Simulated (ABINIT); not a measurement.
## A GW chain in ABINIT: BeSe (F-43m)

How does a plane-wave GW calculation on BeSe (F-43m) run from the first input to the gap?

Program: ABINIT 10.8.3. Level of theory: PBE and many-body steps on it, plane waves. Results are calculated unless marked as measured.

The database entry behind the starting cell differs from later determinations by our own check (about 1.3 % short), so it need not match the best structure at ambient conditions.

### Step 1. The structure

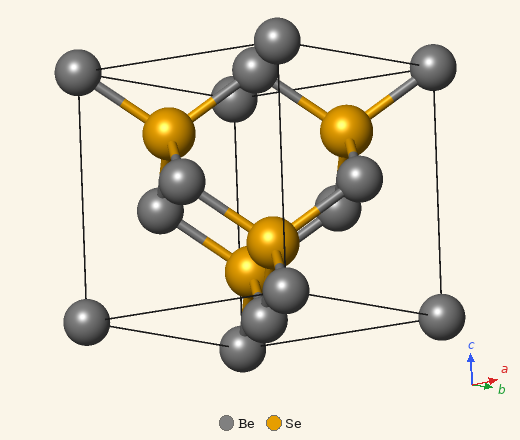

Start, viewed from a free direction; beryllium grey, selenium orange. This picture shows the conventional cell, with its axes. Bonds to atoms that aren't drawn are left out. Some periodic images of atoms are drawn too.

The cell and positions come from the Crystallography Open Database and are kept as given unless a step says otherwise.

### Step 2. Ground state

This step: ABINIT 10.8.3; DFT, PBE, plane waves, norm-conserving pseudopotentials.

The ground-state density comes first.

File run.abi:

```
acell 3*1.0 Angstrom
rprim 
  -0.000000000000 2.535000000000 2.535000000000
  2.535000000000 0.000000000000 2.535000000000
  2.535000000000 2.535000000000 -0.000000000000
ntypat 2
znucl 4 34
natom 2
typat 1 2
xred 
  0.000000000000 0.000000000000 0.000000000000
  0.250000000000 0.250000000000 0.250000000000
pp_dirpath "pseudos"
pseudos "Be.upf, Se.upf"
ecut 39
ngkpt 8 8 8
nshiftk 1
shiftk 0 0 0
kptopt 1
chksymbreak 0
nband 15
occopt 1
tolvrs 1e-10
nstep 60
prtwf 0
optforces 0
optstress 0
indata_prefix "in"
outdata_prefix "out"
tmpdata_prefix "tmp"
```

Launch:

```sh
$ OMP_NUM_THREADS=1 mpirun -n 4 abinit run.abi > log
```

Numbers of over 12 decimals in the logs are rounded to 6 here.

The log of the run:

```text
.Version 10.8.3 of ABINIT. v10.8.2 released Aug 2026.

 Symmetries : space group F-4 3 m (#216); Bravais cF (face-center cubic)
================================================================================
 Values of the parameters that define the memory need of the present run
     intxc =       0    ionmov =       0      iscf =       7    lmnmax =       6
     lnmax =       6     mgfft =      40  mpssoang =       3    mqgrid =    3001
     natom =       2  nloc_mem =       1    nspden =       1   nspinor =       1
    nsppol =       1      nsym =      24    n1xccc =    2501    ntypat =       2
    occopt =       1   xclevel =       2
-    mband =          15        mffmem =           1         mkmem =           8
       mpw =        2593          nfft =       64000          nkpt =          29
================================================================================
  Rough estimation (10% accuracy) of disk space for files :
================================================================================

--------------------------------------------------------------------------------
------------- Echo of variables that govern the present computation ------------
--------------------------------------------------------------------------------
 -outvars: echo values of preprocessed input variables --------
            acell      1.8897261259E+00  1.8897261259E+00  1.8897261259E+00 Bohr

      chksymbreak           0
             ecut      3.90000000E+01 Hartree
-          fftalg         312

              ixc     -101130
              kpt      0.00000000E+00  0.00000000E+00  0.00000000E+00
                       1.25000000E-01  0.00000000E+00  0.00000000E+00
                       2.50000000E-01  0.00000000E+00  0.00000000E+00
                       3.75000000E-01  0.00000000E+00  0.00000000E+00
                       5.00000000E-01  0.00000000E+00  0.00000000E+00
                       1.25000000E-01  1.25000000E-01  0.00000000E+00
                       2.50000000E-01  1.25000000E-01  0.00000000E+00
                       3.75000000E-01  1.25000000E-01  0.00000000E+00
                       5.00000000E-01  1.25000000E-01  0.00000000E+00
   [... 18 further rows ...]
                      -3.75000000E-01  5.00000000E-01  1.25000000E-01
                      -2.50000000E-01  5.00000000E-01  2.50000000E-01
         kptrlatt        8    0    0      0    8    0      0    0    8
          kptrlen      5.41978197E+01
P           mkmem           8
            natom           2
            nband          15
            ngfft          40      40      40
             nkpt          29
            nstep          60
             nsym          24
           ntypat           2
              occ      2.000000  2.000000  2.000000  2.000000  2.000000  2.000000
                       2.000000  2.000000  2.000000  2.000000  0.000000  0.000000
[...]
optforces           0
        optstress           0
            prtwf           0
            rprim     -0.0000000000E+00  2.5350000000E+00  2.5350000000E+00
[...]
spgroup         216

           tolvrs      1.00000000E-10

             xred      0.0000000000E+00  0.0000000000E+00  0.0000000000E+00
[...]
znucl        4.00000   34.00000

================================================================================

 chkinp: Checking input parameters for consistency.

================================================================================
== DATASET  1 ==================================================================
-   mpi_nproc: 4, omp_nthreads: 1 (-1 if OMP is not activated)

--- !DatasetInfo
iteration_state: {dtset: 1, }
dimensions: {natom: 2, nkpt: 29, mband: 15, nsppol: 1, nspinor: 1, nspden: 1, mpw: 2593, }
cutoff_energies: {ecut:  39.0, pawecutdg:  -1.0, }
electrons: {nelect:   2.00000000E+01, charge:   0.00000000E+00, occopt:   1.00000000E+00, tsmear:   1.00000000E-02, }

 Real(R)+Recip(G) space primitive vectors, cartesian coordinates (Bohr,Bohr^-1):
 R(1)=  0.0000000  4.7904557  4.7904557  G(1)= -0.1043742  0.1043742  0.1043742
 R(2)=  4.7904557  0.0000000  4.7904557  G(2)=  0.1043742 -0.1043742  0.1043742
 R(3)=  4.7904557  4.7904557  0.0000000  G(3)=  0.1043742  0.1043742 -0.1043742
 Unit cell volume ucvol=  2.1986722E+02 bohr^3
 Angles (23,13,12)=  6.00000000E+01  6.00000000E+01  6.00000000E+01 degrees

 getcut: wavevector=  0.0000  0.0000  0.0000  ngfft=  40  40  40
         ecut(hartree)=     39.000   => boxcut(ratio)=   2.10025

--- Pseudopotential description ------------------------------------------------
- Be Generated using ONCVPSP code by D. R. Hamann
-  4.00000   4.00000  171031                  znucl, zion, pspdat
12 -101130 1 -1 1358                          pspcod,pspxc,lmax,lloc,mmax
     nproj     2     2     0
  pspatm : epsatm=    3.09777737
         --- l  ekb(1:nproj) -->
[...]
pspatm: atomic psp has been read  and splines computed

- Se Generated using ONCVPSP code by D. R. Hamann
- 34.00000  16.00000  171031                  znucl, zion, pspdat
12 -101130 2 -1 1214                          pspcod,pspxc,lmax,lloc,mmax
     nproj     2     2     2
  pspatm : epsatm=   29.53331881
         --- l  ekb(1:nproj) -->
[...]
2   -9.256960   -3.748206
 pspatm: atomic psp has been read  and splines computed

   6.52621923E+02                                ecore*ucvol(ha*bohr**3)
--------------------------------------------------------------------------------

_setup2: Arith. and geom. avg. npw (full set) are    2557.592    2557.566

================================================================================

--- !BeginCycle
iteration_state: {dtset: 1, }
solver: {iscf: 7, nstep: 60, nline: 4, wfoptalg: 0, }
tolerances: {tolvrs: 1.00E-10, }

     iter   Etot(hartree)      deltaE(h)  residm     vres2
 ETOT  1  -135.04807129384    -1.350E+02 1.634E+00 1.475E+01
 ETOT  2  -135.24819353415    -2.001E-01 2.658E-02 8.044E-01
 ETOT  3  -135.24826279262    -6.926E-05 2.795E-03 4.062E-02
 ETOT  4  -135.24826766623    -4.874E-06 1.796E-03 1.917E-03
 ETOT  5  -135.24826775249    -8.626E-08 6.878E-04 1.739E-04
 ETOT  6  -135.24826775883    -6.344E-09 3.722E-04 1.088E-05
 ETOT  7  -135.24826775924    -4.106E-10 1.113E-04 4.132E-07
 ETOT  8  -135.24826775927    -2.746E-11 1.184E-04 1.078E-08
 ETOT  9  -135.24826775927    -3.325E-12 7.989E-05 3.681E-10
 ETOT 10  -135.24826775927    -2.984E-12 9.624E-05 2.623E-12

 At SCF step   10       vres2   =  2.62E-12 < tolvrs=  1.00E-10 =>converged.

--- !ResultsGS
iteration_state: {dtset: 1, }
comment   : Summary of ground state results
lattice_vectors:
- [ -0.0000000,   4.7904557,   4.7904557, ]
- [  4.7904557,   0.0000000,   4.7904557, ]
- [  4.7904557,   4.7904557,  -0.0000000, ]
lattice_lengths: [   6.77473,    6.77473,    6.77473, ]
lattice_angles: [ 60.000,  60.000,  60.000, ] # degrees, (23, 13, 12)
lattice_volume:   2.1986722E+02
convergence: {deltae: -2.984E-12, res2:  2.623E-12, residm:  9.624E-05, diffor:  0.000E+00, }
etotal    :  -1.35248268E+02
entropy   :   0.00000000E+00
fermie    :   1.50479121E-01
cartesian_stress_tensor: null
pressure_GPa: null
xred      :
- [  0.0000E+00,   0.0000E+00,   0.0000E+00, Be]
- [  2.5000E-01,   2.5000E-01,   2.5000E-01, Se]
cartesian_forces: null
force_length_stats: {min: null, max: null, mean: null, }

 Integrated electronic density in atomic spheres:
 ------------------------------------------------
 Atom  Sphere_radius  Integrated_density
    1        2.00000          3.16750591
    2        2.00000         13.38085733
================================================================================

 ----iterations are completed or convergence reached----

 Mean square residual over all n,k,spin=   35.464E-08; max=  96.241E-06
 reduced coordinates (array xred) for    2 atoms
       0.000000000000      0.000000000000      0.000000000000
       0.250000000000      0.250000000000      0.250000000000
 rms dE/dt=  0.0000E+00; max dE/dt=  0.0000E+00; dE/dt below (all hartree)
    1       0.000000000000      0.000000000000      0.000000000000
    2       0.000000000000      0.000000000000      0.000000000000

 cartesian coordinates (angstrom) at end:
    1      0.000000     0.000000     0.000000
    2      1.267500     1.267500     1.267500
 length scales=  1.889726125908  1.889726125908  1.889726125908 bohr
              =  1.000000000000  1.000000000000  1.000000000000 angstroms
 prteigrs : about to open file out_EIG
 Fermi (or HOMO) energy (hartree) =   0.15048   Average Vxc (hartree)=  -0.37764
 Eigenvalues (hartree) for nkpt=  29  k points:
 kpt#   1, nband= 15, wtk=  0.00195, kpt=  0.0000  0.0000  0.0000 (reduced coord)
  -3.50874   -1.57109   -1.57109   -1.57109   -1.57081   -1.57081   -0.36727    0.15048
   0.15048    0.15048    0.32313    0.33511    0.33511    0.33511    0.60338
 prteigrs : prtvol=0 or 1, do not print more k-points.

--- !EnergyTerms
iteration_state     : {dtset: 1, }
comment             : Components of total free energy in Hartree
kinetic             :  8.70941974491425E+01
hartree             :  3.81706344595112E+01
xc                  : -2.66864368063640E+01
Ewald energy        : -7.04385117318806E+01
psp_core            :  2.96825474169109E+00
local_psp           : -1.04454119488970E+02
non_local_psp       : -6.19022863824048E+01
total_energy        : -1.35248267759274E+02
total_energy_eV     : -3.68029285309748E+03
band_energy         : -2.31190820269790E+01

== END DATASET(S) ==============================================================
================================================================================

 -outvars: echo values of variables after computation  --------
           etotal     -1.3524826776E+02
            nband          15
             nkpt          29
          spgroup         216
 [... the other variables as echoed above ...]

 Calculation completed.
```

Wall time 13 s (4 MPI ranks of Arm Neoverse V1, shared host); peak memory 0.29 GiB; 52 s of CPU time.

Numbers from this step:

```yaml
total_energy: -3680.2929 eV
gap: 2.536 eV
k_of_the_valence_top: 0, 0, 0
k_of_the_conduction_bottom: 0.5, 0.5, 0
least_direct_gap: 4.698 eV
```

The gap is indirect, with the least direct gap 2.16 eV higher.

(Continued in part 2 of 3.)

[Paths, hosts, dates, memory and timing lines, banners, echoed tables and standing remarks are left out of the program output.]

[Logs are printed without paths, hosts, clocks, repeated set-up lines and the standing remarks that a program may print on its own settings, such as how far it seeks lower states.]

[Runs of the session that timed out or met a known fault of the program may be left out.]

[Hosts, paths, dates, database ids (printed as entryN), source tags and the programs' standing remarks are cut or masked in the printed files.]

[G0W0 gaps are taken among the corrected bands and points alone; a level outside them can change the order at an edge.]

[Where the unnamed code stands beside ABINIT at settings called matched, ABINIT's density can come from a denser mesh and the files from another edition; pairs whose starting gaps differed by over 0.03 eV were left out, so agreement reads better than it is.]
